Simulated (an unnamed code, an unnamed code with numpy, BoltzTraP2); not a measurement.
# Band extrema and thermoelectric coefficients of RbLuSe2, part 2 of 3

Wanted: the gap, valleys, effective masses and constant-relaxation-time transport of RbLuSe2.

unnamed code; DFT PBEsol, scalar-relativistic, plane waves, PAW.

So far, gap on the ground-state mesh (eV): step 2 (a first look on a coarse mesh) 1.82; step 3 (relaxing cell and atoms, k-mesh 9×9×9, smearing width 0.02 eV) 1.79. The relaxed cell has a = 4.092, c = 23.539 Å (conventional setting).

### 5. Band mesh and path

Transport needs the bands over the whole zone. They are solved at fixed density on 18×18×18 points, with empty bands.

File input.yaml:

```yaml
crystal:
  lattice:
    - [2.0459011606, 1.1812015858, 7.8463961789]
    - [-2.0459011606, 1.1812015858, 7.8463961789]
    - [0.0, -2.3624031717, 7.8463961789]
  atoms:
    - { symbol: Rb, position: [1.0, 0.0, 0.0] }
    - { symbol: Lu, position: [0.5, 0.5, 0.5] }
    - { symbol: Se, position: [0.2314318767, 0.2314318767, 0.2314318767] }
    - { symbol: Se, position: [0.7685681233, 0.7685681233, 0.7685681233] }
kpoints:
  mp_grid: { grid: [9, 9, 9] }
  band_path:
    path:
      - [[0.0, 0.0, 0.0], [0.5, 0.5, 0.5], [0.81822501, 0.18177499, 0.5]]
      - [[0.5, -0.18177499, 0.18177499], [0.5, 0.0, 0.0], [0.0, 0.0, 0.0], [0.3408875, -0.3408875, 0.0]]
      - [[0.6591125, 0.0, 0.3408875], [0.5, 0.0, 0.5], [0.0, 0.0, 0.0]]
    npoints: 8
hamiltonian:
  xc: pbesol
scf:
  occupations: { method: gaussian, width: 0.01 }
  n_extra_bands: 10
output:
  eigenvalues: true
  boltztrap: { nscf_kmesh: [18, 18, 18] }
checkpoint:
  read: start.run
  write: ck
  compress: false
  write_wavefunctions: false
  write_every: 100000
```

On the command line:

```sh
$ dft run input.yaml --threads 2 --pin off --max-ram 5120MiB --backend cpu --events-out ev --progress --plain --runs-dir out
```

Numbers of over 12 decimals in the logs are rounded to 6 here.

Output:

```text
Warning: checkpoint.read: basis.xc_grid differs: saved 2, current 1 (points along each axis for each point of the dense box; where the key is left out runs that use forces, runs that use the stress, dielectric runs by a finite field, finite-displacement phonons, runs of phonons.displacement_patterns under a GGA or a meta-GGA, phonons by method: dfpt, dielectric runs by the response, runs on support functions, runs on [...]
[...]
Crystal: 4 atoms, lattice volume = 113.771 Å³
Basis set: ecut = 420 eV, 2241 PW (Γ), FFT grids on a1−a3, a2−a3, a3
Bands: 43, of which v1, the nominal top of the filled ones, is band 33 counted from 1 (32 counted from 0)
Symmetry: 12 space group operations
[...]
k-points: 85 of 729
[...]
SCF iter   1: F=—  HF=-28683.634755 eV  |F-HF|=—  |Δ(HF+E_count)|=         —  Δρ=4.77e-7  dr2=2.59e-10  ethr=3.38e-8  ⟨swp⟩=5.8  Hψ=34920  notcnv=0
eigensolver tolerance schedule: the retry pair's looser diagonalisation over-reported the residual by 86267.07 of it (diagonalisation noise at 16.11 of the residual, at the tolerance the schedule requests for it); recorded, not acted on — ethr = c·dr2/N_el stays at c = 1.0e-1
[...]
SCF iter   2: F=-28683.634758 eV  HF=-28683.634758 eV  |F-HF|=2.76e-10  |Δ(HF+E_count)|=   2.02e-6  Δρ=2.74e-7  dr2=1.09e-10  ethr=1.00e-12  ⟨swp⟩=9.3  Hψ=23105  notcnv=0
SCF 1 converged in 2 iterations: F = -28683.634758 eV  dr2 = 1.09e-10
[...]
NSCF: frozen V_eff on 59 k-points
[...]
SCF converged after 2 iterations
Free energy (F): -28683.634758 eV
[...]
Internal energy: -28683.634758 eV  (E = F + TS)
E sigma→0 (E₀):  -28683.634758 eV
Fermi energy:    9.053767 eV
[...]
--- Band table (eV; the first three rows and the last of 85) ---
  k-point 0: bands = [... 29 lower, 6.4201, 7.7753, 8.1605, 8.1605, 10.6933, 11.1741, 11.3299, 11.3299, ... 6 higher]
  k-point 1: bands = [... 29 lower, 6.4570, 7.4491, 7.7931, 7.9681, 11.0051, 11.1322, 11.6069, 11.8148, ... 6 higher]
  k-point 2: bands = [... 29 lower, 6.4214, 6.5413, 7.5868, 7.6611, 10.7841, 11.6138, 12.1613, 12.5219, ... 6 higher]
  k-point 84: bands = [... 29 lower, 6.4921, 7.2461, 7.5295, 7.8923, 11.0310, 11.6292, 11.7001, 12.2287, ... 6 higher]
```

The job ended after 40 s (2 threads of Intel Xeon 6975P-C (Granite Rapids), shared host; peak memory 1.4 GiB).

Electronic bands along the path, in eV, zero at the Fermi level of the run; v1 is the highest filled band, c1 the lowest empty one:

| point | v4 | v3 | v2 | v1 | c1 | c2 | c3 | c4 |
| --- | --- | --- | --- | --- | --- | --- | --- | --- |
| Γ | -2.63 | -1.28 | -0.89 | -0.89 | 1.64 | 2.12 | 2.28 | 2.28 |
| T | -2.59 | -2.25 | -1.01 | -1.01 | 2.16 | 2.33 | 2.33 | 2.84 |
| H2 | -3.39 | -2.52 | -2.38 | -2.37 | 2.34 | 3.12 | 3.40 | 4.61 |
| jump to H0 | -3.39 | -2.52 | -2.38 | -2.37 | 2.34 | 3.12 | 3.40 | 4.61 |
| L | -2.45 | -2.42 | -2.38 | -1.96 | 1.30 | 2.90 | 3.63 | 4.03 |
| Γ | -2.63 | -1.28 | -0.89 | -0.89 | 1.64 | 2.12 | 2.28 | 2.28 |
| S0 | -3.40 | -2.53 | -2.41 | -2.34 | 2.36 | 3.23 | 3.31 | 4.63 |
| jump to S2 | -3.40 | -2.53 | -2.41 | -2.34 | 2.36 | 3.23 | 3.31 | 4.63 |
| F | -2.75 | -2.52 | -1.91 | -1.84 | 0.86 | 3.04 | 3.97 | 3.99 |
| Γ | -2.63 | -1.28 | -0.89 | -0.89 | 1.64 | 2.12 | 2.28 | 2.28 |

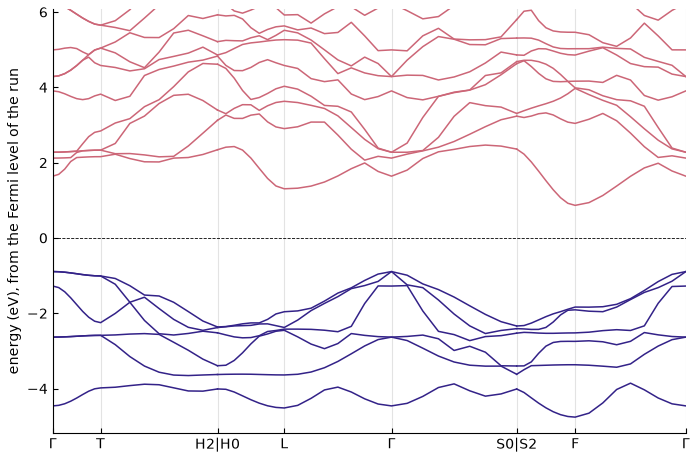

Electronic bands along the path; lines of filled and empty bands in two colours.

The path shows an indirect gap of 1.76 eV (valence top at Γ, conduction bottom at F). The least direct gap is 2.53 eV.

### 6. Effective masses

The curvature is taken from levels at small steps around each extremum, in 13 directions and at two step lengths.

input.yaml, the sections that differ from step 5:

```yaml
kpoints:
  mp_grid: { grid: [9, 9, 9] }
output:
  eigenvalues: true
  eigenstates:
    kpoints:
      - [0.0, -0.5, -0.5]
      - [0.002604922, -0.502604922, -0.5]
      - [0.001503953, -0.498496047, -0.503007905]
      - [0.009990342, -0.490009658, -0.490009658]
      - [0.002905413, -0.500778503, -0.50212691]
      - [0.000778503, -0.502905413, -0.49787309]
      - [0.008906197, -0.49477772, -0.492935761]
      - [-0.00522228, -0.508906197, -0.507064239]
      [... 151 more points cut here ...]
# crystal, hamiltonian, scf, checkpoint: as in step 5
```

Output:

```text
[...]
Crystal: 4 atoms, lattice volume = 113.771 Å³
Basis set: ecut = 420 eV, 2241 PW (Γ), FFT grids on a1−a3, a2−a3, a3
Bands: 43, of which v1, the nominal top of the filled ones, is band 33 counted from 1 (32 counted from 0)
Symmetry: 12 space group operations
[...]
k-points: 85 of 729
[...]
SCF iter   2: F=-28683.634758 eV  HF=-28683.634758 eV  |F-HF|=2.76e-10  |Δ(HF+E_count)|=   2.02e-6  Δρ=2.74e-7  dr2=1.09e-10  ethr=1.00e-12  ⟨swp⟩=9.3  Hψ=23105  notcnv=0
SCF 1 converged in 2 iterations: F = -28683.634758 eV  dr2 = 1.09e-10
[...]
SCF converged after 2 iterations
Free energy (F): -28683.634758 eV
[...]
Internal energy: -28683.634758 eV  (E = F + TS)
E sigma→0 (E₀):  -28683.634758 eV
Fermi energy:    9.053767 eV
[...]
--- Band table (eV; the first three rows and the last of 85) ---
  k-point 0: bands = [... 29 lower, 6.4201, 7.7753, 8.1605, 8.1605, 10.6933, 11.1741, 11.3299, 11.3299, ... 6 higher]
  k-point 1: bands = [... 29 lower, 6.4570, 7.4491, 7.7931, 7.9681, 11.0051, 11.1322, 11.6069, 11.8148, ... 6 higher]
  k-point 2: bands = [... 29 lower, 6.4214, 6.5413, 7.5868, 7.6611, 10.7841, 11.6138, 12.1613, 12.5219, ... 6 higher]
  k-point 84: bands = [... 29 lower, 6.4921, 7.2461, 7.5295, 7.8923, 11.0310, 11.6292, 11.7001, 12.2287, ... 6 higher]
```

Elapsed: 14 s, on 2 threads; peak memory 0.68 GiB.

This step gave:

| Item | Value |
| --- | --- |
| gap | 1.759 eV |
| least direct gap at the extrema | 2.533 eV |

Principal masses from central differences at 0.008 and 0.03 1/Å; none where several bands meet, where no mass tensor could be fitted or where the gap at the point is too small for a parabola. Band extrema:

```csv
band,point,k1,k2,k3,valleys in the zone,degeneracy,E - E_VBM (eV),direct gap there (eV),m1 (m_e),m2 (m_e),m3 (m_e),DOS mass of one valley (m_e),conductivity mass (m_e),non-parabolicity (1/eV)
conduction,F,0,-0.5,-0.5,3,1,1.759,2.701,0.251,0.477,1.8,0.6,0.453,-
conduction,Γ,0,0,0,1,1,2.533,2.533,0.188,0.314,0.314,0.264,0.257,-
valence,Γ,0,0,0,1,2,0,2.533,-,-,-,-,-,-
```

Cartesian directions of the cell. Directional masses, by row:

```
      band  point  branch from the edge  offset from the edge (eV)  m along 100 (m_e)  m along 010 (m_e)  m along 001 (m_e)  m along 110 (m_e)  m along 101 (m_e)  m along 011 (m_e)  m along 111 (m_e)
conduction      F                     1                          0              0.566              0.309              0.618              0.816              0.925              0.481                1.4
conduction      Γ                     1                          0              0.314              0.314              0.188              0.314              0.235              0.235              0.257
   valence      Γ                     1                          0              0.657              0.658               2.13              0.657               1.02              0.849              0.958
   valence      Γ                     2                          0              0.159              0.159               2.13              0.159              0.295              0.313              0.224
```

The band alignment (eV, zero at the valence-band maximum):

|  | energy (eV) |
| --- | --- |
| conduction F | 1.76 |
| conduction Γ | 2.53 |
| valence Γ | 0.00 |
| valence Γ | 0.00 |

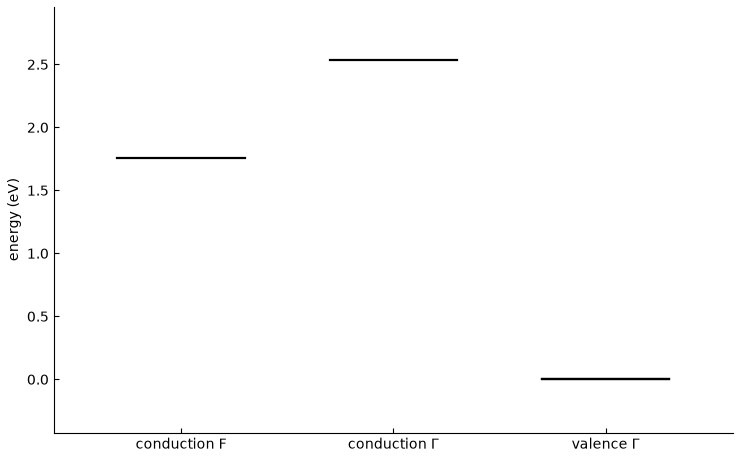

Band alignment.

The refined gap is 1.759 eV, 28 meV under the value on the ground-state mesh, which misses an extremum. Spin–orbit coupling is left out, and with these heavy atoms it can move the edges and change the masses.

### 7. Transport from the interpolated bands

Boltzmann transport with one relaxation time: doping only moves the chemical potential, and τ drops out of the Seebeck and Hall coefficients.

This step: DFT PBEsol, scalar-relativistic, plane waves, PAW (unnamed code with numpy post-processing).

This step gave:

- hole density-of-states mass at 300 K: 1.23 m_e, all valleys
- electron density-of-states mass at 300 K: 1.27 m_e, all valleys; rough where light
- gap used: 1.759 eV

Rigid bands, constant relaxation time; rows that the mesh does not resolve are left out; y agrees with x. Transport, by row, the first 40 of 48 rows:

| T (K) | doping (cm^-3, + holes) | mu - E_VBM (eV) | S x (uV/K) | S z (uV/K) | sigma/tau x (1/(Ω m s)) | sigma/tau z (1/(Ω m s)) | kappa_e/tau x (W/(m K s)) | kappa_e/tau z (W/(m K s)) | S² sigma/tau x (W/(m K² s)) | S² sigma/tau z (W/(m K² s)) | R_H, B along z (cm³/C) | Lorenz number (1e-8 V²/K²) | conductivity mass (m_e) | minority/majority carriers | mean S with tau ~ 1/DOS (uV/K) |
| --- | --- | --- | --- | --- | --- | --- | --- | --- | --- | --- | --- | --- | --- | --- | --- |
| 300 | -1.00e21 | 2.021 | -42 | -34 | 6.11e19 | 3.27e19 | 4.36e14 | 2.26e14 | 1.08e11 | 3.79e10 | -0.00394 | 2.36 | 0.546 | 3.90e-36 | -19.7 |
| 300 | -3.00e20 | 1.878 | -84.2 | -79.4 | 1.95e19 | 1.17e19 | 1.30e14 | 7.56e13 | 1.38e11 | 7.37e10 | -0.0134 | 2.2 | 0.5 | 3.20e-33 | -53.6 |
| 300 | -1.00e20 | 1.808 | -149.4 | -145.2 | 6.65e18 | 4.13e18 | 4.03e13 | 2.43e13 | 1.49e11 | 8.70e10 | -0.0404 | 2.01 | 0.485 | 1.40e-31 | -111.1 |
| 300 | -3.00e19 | 1.761 | -240.3 | -236.4 | 2.01e18 | 1.26e18 | 1.15e13 | 7.00e12 | 1.16e11 | 7.06e10 | -0.135 | 1.9 | 0.48 | 3.00e-30 | -195.5 |
| 300 | -1.00e19 | 1.728 | -330.9 | -327 | 6.71e17 | 4.24e17 | 3.77e12 | 2.30e12 | 7.34e10 | 4.53e10 | -0.404 | 1.86 | 0.479 | 3.20e-29 | -283.1 |
| 300 | -3.00e18 | 1.695 | -433.1 | -429.3 | 2.01e17 | 1.27e17 | 1.12e12 | 6.86e11 | 3.78e10 | 2.35e10 | -1.35 | 1.85 | 0.478 | 3.80e-28 | -384.2 |
| 300 | -1.00e18 | 1.666 | -527.3 | -523.6 | 6.71e16 | 4.25e16 | 3.74e11 | 2.28e11 | 1.87e10 | 1.16e10 | -4.04 | 1.84 | 0.478 | 3.50e-27 | -478 |
| 300 | -1.00e17 | 1.607 | -725.6 | -721.8 | 6.71e15 | 4.25e15 | 3.74e10 | 2.28e10 | 3.53e9 | 2.21e9 | -40.4 | 1.84 | 0.478 | 3.50e-25 | -676.1 |
| 300 | 1.00e17 | 0.1509 | 727.1 | 694.3 | 6.36e15 | 8.83e14 | 3.74e10 | 3.43e9 | 3.36e9 | 4.25e8 | 98.2 | 1.92 | 0.621 | 3.50e-25 | 659.6 |
| 300 | 1.00e18 | 0.0912 | 529 | 496.1 | 6.36e16 | 8.81e15 | 3.74e11 | 3.42e10 | 1.78e10 | 2.17e9 | 9.82 | 1.92 | 0.622 | 3.50e-27 | 461.6 |
| 300 | 3.00e18 | 0.0623 | 435 | 401.8 | 1.90e17 | 2.63e16 | 1.12e12 | 1.02e11 | 3.60e10 | 4.25e9 | 3.27 | 1.92 | 0.623 | 3.80e-28 | 367.8 |
| 300 | 1.00e19 | 0.0295 | 333.5 | 299.5 | 6.33e17 | 8.63e16 | 3.74e12 | 3.38e11 | 7.03e10 | 7.74e9 | 0.975 | 1.93 | 0.626 | 3.20e-29 | 267.3 |
| 300 | 3.00e19 | -0.0034 | 244.8 | 208.5 | 1.88e18 | 2.47e17 | 1.12e13 | 9.85e11 | 1.13e11 | 1.08e10 | 0.32 | 1.95 | 0.634 | 3.00e-30 | 181.2 |
| 300 | 1.00e20 | -0.0487 | 158.2 | 114.5 | 6.08e18 | 7.08e17 | 3.72e13 | 2.95e12 | 1.52e11 | 9.27e9 | 0.0925 | 2 | 0.657 | 1.60e-31 | 102.9 |
| 300 | 3.00e20 | -0.1103 | 92.6 | 35.4 | 1.73e19 | 1.38e18 | 1.06e14 | 6.71e12 | 1.49e11 | 1.73e9 | 0.0293 | 2.02 | 0.703 | 4.80e-33 | 60.4 |
| 300 | 1.00e21 | -0.2404 | 31.3 | 11.6 | 4.79e19 | 1.36e18 | 3.22e14 | 1.59e13 | 4.69e10 | 1.81e8 | 0.00858 | 2.26 | 0.87 | 9.40e-36 | 16.3 |
| 600 | -1.00e21 | 2.01 | -82.3 | -63.5 | 6.02e19 | 3.09e19 | 8.13e14 | 3.62e14 | 4.08e11 | 1.25e11 | -0.00391 | 2.19 | 0.558 | 1.50e-18 | -41.6 |
| 600 | -3.00e20 | 1.859 | -149 | -137.3 | 1.91e19 | 1.10e19 | 2.35e14 | 1.20e14 | 4.24e11 | 2.07e11 | -0.0133 | 2 | 0.516 | 9.20e-17 | -103.4 |
| 600 | -1.00e20 | 1.772 | -229.9 | -219.9 | 6.47e18 | 3.85e18 | 7.54e13 | 3.99e13 | 3.42e11 | 1.86e11 | -0.0401 | 1.89 | 0.503 | 1.50e-15 | -180.7 |
| 600 | -3.00e19 | 1.698 | -328.5 | -319 | 1.95e18 | 1.17e18 | 2.22e13 | 1.19e13 | 2.11e11 | 1.20e11 | -0.134 | 1.84 | 0.499 | 2.00e-14 | -277.2 |
| 600 | -1.00e19 | 1.638 | -421.6 | -412.3 | 6.52e17 | 3.93e17 | 7.35e12 | 3.95e12 | 1.16e11 | 6.69e10 | -0.402 | 1.83 | 0.498 | 2.00e-13 | -369.6 |
| 600 | -3.00e18 | 1.575 | -524.8 | -515.6 | 1.96e17 | 1.18e17 | 2.20e12 | 1.18e12 | 5.39e10 | 3.14e10 | -1.34 | 1.82 | 0.497 | 2.20e-12 | -472.5 |
| 600 | -1.00e18 | 1.518 | -619.3 | -610.1 | 6.53e16 | 3.94e16 | 7.33e11 | 3.94e11 | 2.50e10 | 1.47e10 | -4.02 | 1.82 | 0.497 | 2.00e-11 | -566.9 |
| 600 | -1.00e17 | 1.398 | -817.6 | -808.4 | 6.53e15 | 3.94e15 | 7.32e10 | 3.94e10 | 4.37e9 | 2.58e9 | -40.2 | 1.82 | 0.497 | 2.00e-9 | -765.3 |
| 600 | 1.00e17 | 0.3634 | 821.4 | 771.1 | 5.76e15 | 5.53e14 | 5.62e10 | 4.96e9 | 3.88e9 | 3.29e8 | 92.5 | 1.62 | 0.7 | 2.00e-9 | 762.3 |
| 600 | 1.00e18 | 0.2442 | 623 | 572.7 | 5.76e16 | 5.53e15 | 5.62e11 | 4.96e10 | 2.23e10 | 1.81e9 | 9.25 | 1.62 | 0.701 | 2.00e-11 | 564 |
| 600 | 3.00e18 | 0.1871 | 528.5 | 478.2 | 1.73e17 | 1.65e16 | 1.69e12 | 1.49e11 | 4.82e10 | 3.78e9 | 3.08 | 1.62 | 0.701 | 2.20e-12 | 469.7 |
| 600 | 1.00e19 | 0.1239 | 425.3 | 374.9 | 5.74e17 | 5.45e16 | 5.61e12 | 4.97e11 | 1.04e11 | 7.66e9 | 0.923 | 1.62 | 0.703 | 2.00e-13 | 367 |
| 600 | 3.00e19 | 0.0644 | 332 | 281.6 | 1.71e18 | 1.58e17 | 1.68e13 | 1.50e12 | 1.89e11 | 1.26e10 | 0.306 | 1.63 | 0.707 | 2.10e-14 | 275.5 |
| 600 | 1.00e20 | -0.0072 | 232.8 | 182.9 | 5.61e18 | 4.74e17 | 5.54e13 | 5.17e12 | 3.04e11 | 1.58e10 | 0.0908 | 1.65 | 0.723 | 1.60e-15 | 181.5 |
| 600 | 3.00e20 | -0.0888 | 147.4 | 107.1 | 1.60e19 | 1.07e18 | 1.63e14 | 1.73e13 | 3.48e11 | 1.23e10 | 0.0297 | 1.73 | 0.765 | 1.10e-16 | 107.8 |
| 600 | 1.00e21 | -0.2297 | 65.6 | 156.3 | 4.45e19 | 2.22e18 | 5.35e14 | 7.02e13 | 1.91e11 | 5.41e10 | 0.00881 | 2.08 | 0.928 | 2.10e-18 | 31.9 |
| 900 | -1.00e21 | 1.992 | -117.3 | -87.7 | 5.90e19 | 2.83e19 | 1.12e15 | 4.23e14 | 8.12e11 | 2.18e11 | -0.00387 | 2.02 | 0.578 | 1.60e-12 | -66.5 |
| 900 | -3.00e20 | 1.825 | -196.7 | -175.2 | 1.86e19 | 1.00e19 | 3.31e14 | 1.40e14 | 7.18e11 | 3.08e11 | -0.0132 | 1.89 | 0.538 | 4.50e-11 | -141.9 |
| 900 | -1.00e20 | 1.716 | -283 | -263.8 | 6.28e18 | 3.51e18 | 1.08e14 | 4.74e13 | 5.03e11 | 2.44e11 | -0.0397 | 1.83 | 0.526 | 5.60e-10 | -226.5 |
| 900 | -3.00e19 | 1.614 | -383.6 | -365.3 | 1.89e18 | 1.07e18 | 3.23e13 | 1.43e13 | 2.79e11 | 1.43e11 | -0.133 | 1.8 | 0.522 | 6.90e-9 | -326.4 |
| 900 | -1.00e19 | 1.526 | -477.4 | -459.3 | 6.32e17 | 3.58e17 | 1.07e13 | 4.76e12 | 1.44e11 | 7.56e10 | -0.398 | 1.8 | 0.521 | 6.40e-8 | -419.9 |
| 900 | -3.00e18 | 1.432 | -580.8 | -562.8 | 1.90e17 | 1.08e17 | 3.22e12 | 1.43e12 | 6.40e10 | 3.41e10 | -1.33 | 1.79 | 0.521 | 7.20e-7 | -523.2 |
| 900 | -1.00e18 | 1.347 | -675.4 | -657.4 | 6.33e16 | 3.59e16 | 1.07e12 | 4.77e11 | 2.89e10 | 1.55e10 | -3.98 | 1.79 | 0.52 | 6.50e-6 | -617.7 |
| 900 | -1.00e17 | 1.168 | -872.5 | -855.5 | 6.33e15 | 3.60e15 | 1.24e11 | 4.91e10 | 4.82e9 | 2.63e9 | -39.7 | 2.03 | 0.52 | 6.50e-4 | -815.2 |

Mean of the diagonal. The Seebeck coefficient by p-type doping:

| p-type doping (cm^-3) | 300 K (μV/K) | 600 K (μV/K) | 900 K (μV/K) |
| --- | --- | --- | --- |
| 1.0e17 | 716 | 805 | 863 |
| 1.0e18 | 518 | 606 | 670 |
| 3.0e18 | 424 | 512 | 576 |
| 1.0e19 | 322 | 408 | 473 |
| 3.0e19 | 233 | 315 | 379 |
| 1.0e20 | 144 | 216 | 280 |
| 3.0e20 | 73.5 | 134 | 200 |
| 1.0e21 | 24.7 | 95.8 | 140 |

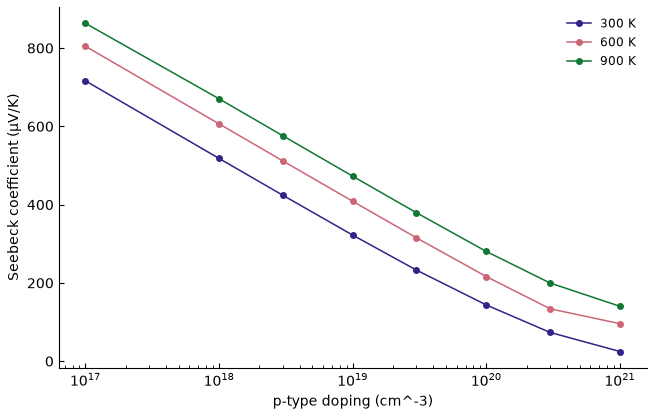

Seebeck coefficient, plotted against p-type doping.

The density of states has structure finer than the step of the table below, so its rows give means over 0.25 eV, whole bins alone (the curve runs from -1.5 to 3.24 eV). Peaks (eV: height): -1.020: 4.86, -0.680: 3.52, 2.920: 2.41, 3.220: 3.30.

Table of density of states by energy, zero at the valence-band maximum; means over each step:

| energy (eV) | density of states (states/eV/cell) |
| --- | --- |
| -1.25 | 3.81 |
| -1.00 | 4.39 |
| -0.75 | 3.13 |
| -0.50 | 2.21 |
| -0.25 | 0.752 |
| 0.00 | 0.154 |
| 0.25 | 0 |
| 0.50 | 0 |
| 0.75 | 0 |
| 1.00 | 0 |
| 1.25 | 0 |
| 1.50 | 0 |
| 1.75 | 0.123 |
| 2.00 | 0.663 |
| 2.25 | 1.24 |
| 2.50 | 1.44 |
| 2.75 | 1.78 |
| 3.00 | 2.14 |

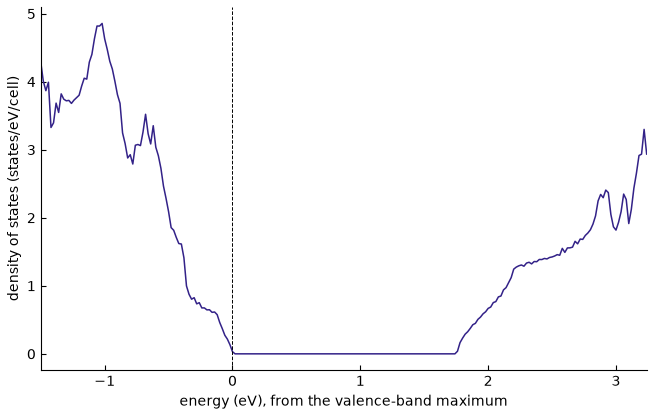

Density of states, plotted against energy.

Settings: bands on 18×18×18 points, 3232 star functions (5 a point), sums on 120×120×120; no shift of the gap.

The thermal density-of-states mass of electrons, 1.3 mₑ, agrees with 1.2 mₑ from the curvature and the valley count.

(Part 2 of 3 ends here.)

[Launcher and loader lines and one remark on files are left out of these logs.]

[Logs are printed without paths, hosts, clocks, repeated set-up lines and the standing remarks that a program may print on its own settings, such as how far it seeks lower states.]

[Hosts, paths, dates, database ids (printed as entryN), source tags and the programs' standing remarks are cut or masked in the printed files.]
